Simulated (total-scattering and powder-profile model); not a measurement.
# G(r) of BaBr₂ with X-rays and with neutrons

BaBr₂ (space group Pnma, No. 62), a = 8.276 Å, b = 4.960 Å and c = 9.926 Å. Both functions were computed from this structure, cut at Q = 25 Å⁻¹.

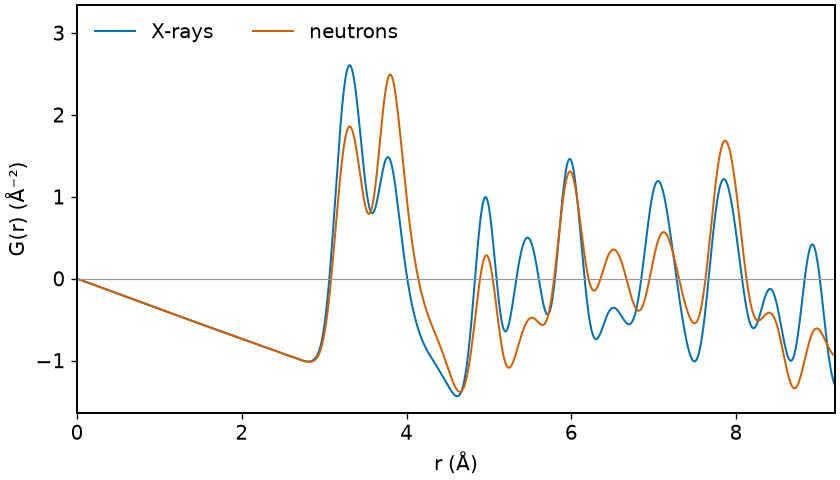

Every pair of atoms contributes at the same distance to both curves, but not with the same weight, since it counts by the product of what both atoms scatter. Ba–Ba pairs, nearest at 4.90 Å, have a weight of 1.78 with X-rays and 0.66 with neutrons (1 would be a pair of average scatterers). X-rays weigh atoms by their electrons (Ba 56 and Br 35), neutrons by nuclear scattering lengths (Ba 5.1 fm and Br 6.8 fm).
